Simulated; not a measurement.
## MgS: single-point calculation

The run: single-point calculation of MgS (R3m, 4 atoms in the cell). Method and program: DFT PBEsol, scalar-relativistic, plane waves, PAW, no spin polarisation.

The structure derives from a Materials Project entry. Figures and captions count atoms from 1; the log counts them from 0 in places.

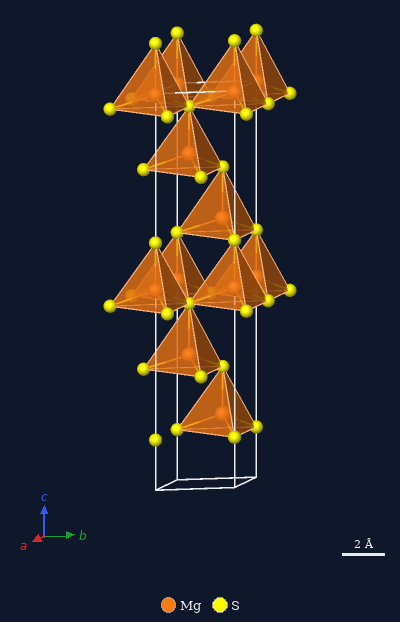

**Figure 1.** The input geometry (polyhedral view of the cell 3 times as large as that of the calculation, set on its symmetry axes, seen slightly off an axis; polyhedra are completed across the faces of the cell).

**Input**
```yaml
crystal:
  lattice:
    - [0.0, -2.7552478472, -2.7552478472]
    - [-2.7552478472, 0.0, -2.7552478472]
    - [2.7552478472, 2.7552478472, -5.5104956944]
  atoms:
    - { symbol: Mg, position: [0.0034727112, 0.0034727112, -0.0104196587] }
    - { symbol: Mg, position: [0.4965272888, 0.4965272888, 0.5104196587] }
    - { symbol: S, position: [0.376568581, 0.376568581, 0.8702954498] }
    - { symbol: S, position: [0.873431419, 0.873431419, 0.3797045502] }
basis:
  ecutwfc: 520.0
kpoints:
  mp_grid: { grid: [9, 9, 8] }
hamiltonian:
  xc: pbesol
scf:
  occupations: { method: gaussian, width: 0.05 }
output:
  forces: true
  stress: true
  eigenvalues: true
```

Hardware: 1 thread of Arm Neoverse V2, 24 GiB of memory available, shared host.

Launch command:
```bash
dft run input.yaml --threads 1 --pin off --max-ram 2048MiB --backend cpu --events-out ev --progress --plain --runs-dir out
```

**The program's output**
```
Warning: the atoms were moved onto the symmetric positions of the space group found under crystal.symmetry.tolerance 1.0e-5 (fractional; no operation is sought that the atoms, as they stand in a round, miss by more than twice it, and no atom is moved by as much as it), and the run uses the moved positions. Before a round's move an operation carried an atom to 5.94e-6 Å from where it should land, the largest such distance. Atom 0 (counting from 0) moved farthest, by 3.43e-6 Å; the longest move in fractions of the cell, of whichever atom, is 0.07 of the tolerance, in 1 round. To run the atoms as typed, lower crystal.symmetry.tolerance until the operations that they miss are no longer found, or set crystal.symmetry.detect: false (a key that needs symmetry detection or time reversal refuses this as the deck is read). The positions used, in the order of the run's atom list: position: [0.0034732195666666186, 0.0034732195666666186, -0.0104196587]; position: [0.4965267804333333, 0.4965267804333333, 0.5104196587]; position: [0.37656818340000003, 0.37656818340000003, 0.8702954498]; position: [0.8734318166, 0.8734318166, 0.3797045502];
Warning: crystal.symmetry: narrowed to the stabiliser of the k-point mesh — unitary ops 6 → 2; excluded 4 operations that carry a point of the 9×9×8 mesh (shift [0, 0, 0]) off the mesh (the run samples exactly the mesh kpoints.mp_grid names, as under crystal.symmetry.detect: false, and its converged state has the mesh's symmetry, not the crystal's; ε∞, the Born charges and the force constants of a linear response (`dielectric:` by the response, `phonons.method: dfpt`) are averaged over those of the crystal's operations that the state keeps within a tolerance, where `mesh_tensors`, `unaveraged_element` or `gamma_mean_max_change_ev_ang2` stands beside them; a row that `dielectric.field_direction` solves alone is averaged likewise, with nothing beside; a Γ-centred mesh of equal divisions is mapped onto itself by every operation and keeps the whole group, as does a half-shifted one under kpoints.further_shifts: images)
Engine: dft, aarch64-unknown-linux-gnu
Pseudopotentials: kind: paw
Pseudopotential: Mg, paw, valence charge 10, recommended cutoff 420 eV (normal), Mg.paw
Pseudopotential: S, paw, valence charge 6, recommended cutoff 420 eV (normal), S.paw
Functional definition: PBEsol
  exchange = pbesol_x
  correlation = pbesol_c
Crystal: 4 atoms, lattice volume = 83.665 Å³
Basis set: ecut = 520 eV, 2297 PW (Γ), exchange–correlation on 60×60×108 points (8 copies of the dense FFT grid, shifted against one another)
Bands: 20, of which v1, the nominal top of the filled ones, is band 16 counted from 1 (15 counted from 0)
Symmetry: 2 space group operations
k-points: 185 of 648 (time reversal used)
Non-local potential: Mg, projectors of the file, l = 0: 3, l = 1: 2, l = 2: 1
Non-local potential: S, projectors of the file, l = 0: 2, l = 1: 2, l = 2: 2
PAW form: soft (Blöchl's): semilocal exchange-correlation on the pseudo side does not see the compensation charge
PAW frozen core: Mg, regenerated for the run's functional, and the local potential with it (the file was generated under x = pbe(κ = 0.804, μ = 0.2195149727645171), c = pbe(β = 0.06672455060314922))
PAW frozen core: S, regenerated for the run's functional, and the local potential with it (the file was generated under x = pbe(κ = 0.804, μ = 0.2195149727645171), c = pbe(β = 0.06672455060314922))
PAW one-centre angular grid: Mg, 110 points (default); XC on 64 Gauss nodes
PAW one-centre angular grid: S, 110 points (default); XC on 64 Gauss nodes
Initial density: superposition of atomic densities (neutral atoms: chi_scale 0, normalization atom), corrected by the library's trained network
Initial wavefunctions: pseudopotential atomic-orbital guess
Functional: x = pbesol(κ = 0.804, μ = 0.12345679012345678), c = pbesol(β = 0.046)
SCF iter   1: F=—  HF=-5599.361992 eV  |F-HF|=—  |Δ(HF+E_count)|=         —  Δρ=3.31e-3  dr2=1.40e-2  ethr=1.77e-3  ⟨swp⟩=5.8  Hψ=18306  notcnv=0
preconditioner: auto → Resta (q_TF=auto, 2.324 Å⁻¹)  ε∞=3.7  [insulator: Δε(μ)=3.486 eV  Ē_g=9.975 eV  σ=0.050 eV  W_gap=1.00  n_scr=22 (ndim 8)  ℏωp=16.2 eV  f_vac=0.009  D(μ)=0.00/eV (n_scr^D=0)  ε∞_Penn≈3.7]
SCF iter   2: F=—  HF=-5599.355254 eV  |F-HF|=—  |Δ(HF+E_count)|=   6.74e-3  Δρ=1.62e-3  dr2=3.24e-3  ethr=4.38e-5  ⟨swp⟩=2.2  Hψ=6095  notcnv=0
SCF iter   3: F=—  HF=-5599.354539 eV  |F-HF|=—  |Δ(HF+E_count)|=   7.15e-4  Δρ=3.68e-4  dr2=8.26e-5  ethr=1.01e-5  ⟨swp⟩=3.0  Hψ=6660  notcnv=0
SCF iter   4: F=—  HF=-5599.354547 eV  |F-HF|=—  |Δ(HF+E_count)|=   7.31e-6  Δρ=1.32e-4  dr2=1.64e-5  ethr=2.58e-7  ⟨swp⟩=2.0  Hψ=6646  notcnv=0
SCF iter   5: F=—  HF=-5599.354547 eV  |F-HF|=—  |Δ(HF+E_count)|=   5.01e-8  Δρ=3.84e-5  dr2=1.26e-6  ethr=5.11e-8  ⟨swp⟩=2.0  Hψ=6386  notcnv=0
SCF iter   6: F=—  HF=-5599.354547 eV  |F-HF|=—  |Δ(HF+E_count)|=   2.31e-7  Δρ=1.11e-5  dr2=1.01e-7  ethr=3.13e-10  ⟨swp⟩=3.1  Hψ=15677  notcnv=0
SCF iter   7: F=-5599.354547 eV  HF=-5599.354547 eV  |F-HF|=6.58e-10  |Δ(HF+E_count)|=  5.17e-10  Δρ=1.97e-6  dr2=2.12e-9  ethr=3.13e-10  ⟨swp⟩=4.0  Hψ=11877  notcnv=0
SCF 1 converged in 7 iterations: F = -5599.354547 eV  dr2 = 2.12e-9
  greatest PAW one-centre occupation: 1.000 electrons in one spin orbital (limit 2), on the Mg atom at site 1 (counted from 0), in its partial waves of l = 0
```

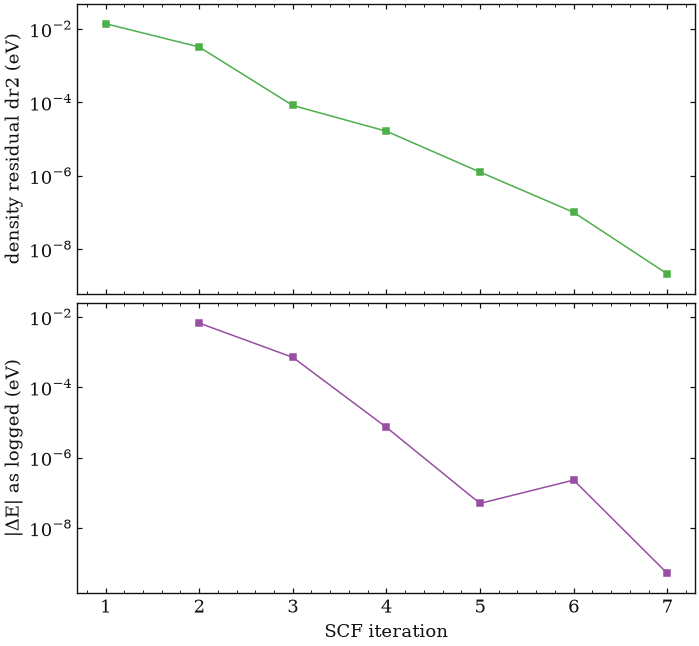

**Figure 2.** Convergence of the self-consistent field: density residual dr2 and size of the energy change against the SCF iteration. The residual falls at every step.

```
SCF converged after 7 iterations
Free energy (F): -5599.354547 eV
Harris-Foulkes:  -5599.354547 eV  (|F-HF|=6.58e-10)
Internal energy: -5599.354547 eV  (E = F + TS)
E sigma→0 (E₀):  -5599.354547 eV
Fermi energy:    5.671518 eV
--- Per-component energies (eV) ---
  E_band       = -714.566000
  E_kinetic    = 371.218083
  E_local      = -3699.373574  (includes V_loc(G=0)·N_el)
  E_nonlocal   = 249.214168
  E_hartree    = 1339.750397
  E_xc         = -252.814496
  E_vxc        = -253.350798  (∫ρ·V_xc dr)
  E_paw        = -1730.188965  (= ΣΔE_a)
  E_vpaw       = -61.773803  (= ΣTr[D̂ρ^β])
  E_aug_tail   = -0.000003  (compensation charges beyond the density's cutoff)
  E_ewald      = -1877.401780
  E_core_change = 0.241623  (= ΣΔE_core)
  E_smearing   = -0.000000  (= −TS)
  E_closure    = 0.000000  (closes the sum)
  Σ components = -5599.354547   (vs F -5599.354547, Δ=0.00e0)
--- Forces (eV/Å), atoms counted from 1 ---
  atom   1  Mg     0.40970982     0.40970982    -0.40970996
  atom   2  Mg    -0.55726482    -0.55726482     0.55726498
  atom   3  S      0.39163180     0.39163180    -0.39163164
  atom   4  S     -0.24407740    -0.24407740     0.24407739
  max |Σ_I F_I| component: 7.57e-7 eV/Å
--- Stress (GPa, compression-positive) ---
        5.409979       0.264316      -0.264316
        0.264316       5.409979      -0.264316
       -0.264316      -0.264316       5.409979
  P = ⅓ Tr σ = 5.4100 GPa (54.100 kbar)
--- Band table (eV; the first three rows and the last of 185) ---
  k-point 0: bands = ["-69.5948", "-69.2161", "-36.5410", "-36.5410", "-36.5403", "-36.1695", "-36.1608", "-36.1608", "-7.8645", "-6.8902", "0.2905", "3.2712", "3.2712", "3.7793", "3.9029", "3.9029", "7.4397", "9.0617", "11.3179", "11.3179"]
  k-point 1: bands = ["-69.5948", "-69.2161", "-36.5410", "-36.5410", "-36.5403", "-36.1695", "-36.1608", "-36.1608", "-7.8428", "-6.9234", "0.3916", "3.2771", "3.2771", "3.5627", "3.8935", "3.8935", "7.6462", "9.0795", "11.3647", "11.3647"]
  k-point 2: bands = ["-69.5948", "-69.2161", "-36.5410", "-36.5410", "-36.5403", "-36.1695", "-36.1608", "-36.1608", "-7.7835", "-7.0102", "0.6823", "3.0405", "3.2919", "3.2919", "3.8703", "3.8703", "8.1174", "9.1222", "11.4950", "11.4950"]
  k-point 184: bands = ["-69.5947", "-69.2160", "-36.5440", "-36.5419", "-36.5399", "-36.1692", "-36.1638", "-36.1618", "-7.0714", "-6.5671", "0.6814", "1.1345", "2.0622", "2.2100", "2.7923", "3.0567", "9.0106", "9.3630", "10.8254", "11.0572"]
```

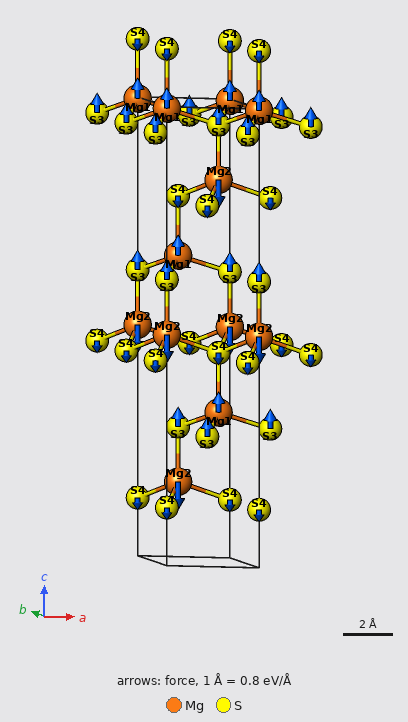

**Figure 3.** Forces on the atoms as blue arrows (ball-and-stick view of the cell 3 times as large as that of the calculation, set on its symmetry axes, seen slightly off an axis; bonded neighbours outside the cell are drawn too; atoms are numbered from 1 in the order of the input). The largest act on Mg2 (0.97 eV/Å); Mg1 (0.71 eV/Å); S3 (0.68 eV/Å); S4 (0.42 eV/Å). The geometry is not a stationary point of this energy.

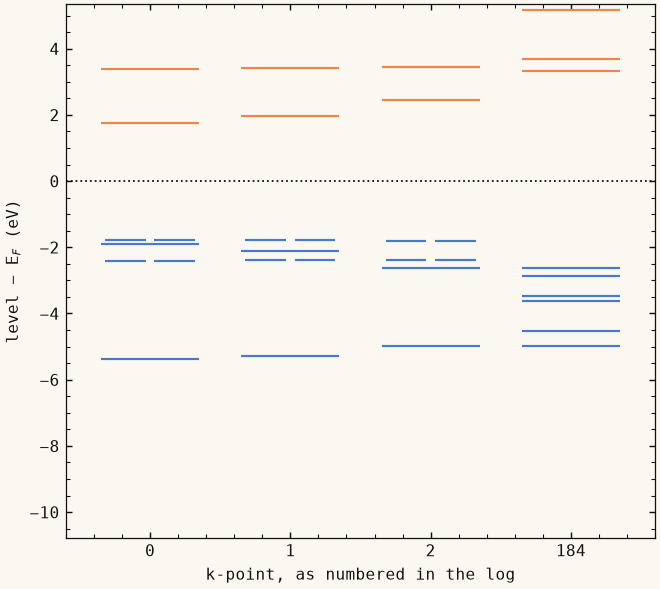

**Figure 4.** Kohn–Sham levels near the Fermi level (dotted) at the few k-points that the log prints; levels within 0.02 eV of each other stand side by side. Among these points the highest filled and lowest empty levels are 3.54 eV apart, which is the gap on the mesh.

**Summary**

- outcome: converged
- space group (tolerance 0.01 Å): R3m (160)
- electrons treated: 32
- free energy: −5599.3545 eV
- Fermi energy: 5.672 eV
- gap on the k-point mesh: 3.54 eV
- pressure: 5.41 GPa
- largest force (length of the vector): 0.965 eV/Å
- wall time: 30 s
- peak memory: 0.57 GiB

**Notes**

Warnings of the run: the structure was made exactly symmetric; the k-point mesh lowers the symmetry that the run can use. The cell is under a pressure of 5.4 GPa at this level, so it is not at its equilibrium volume.
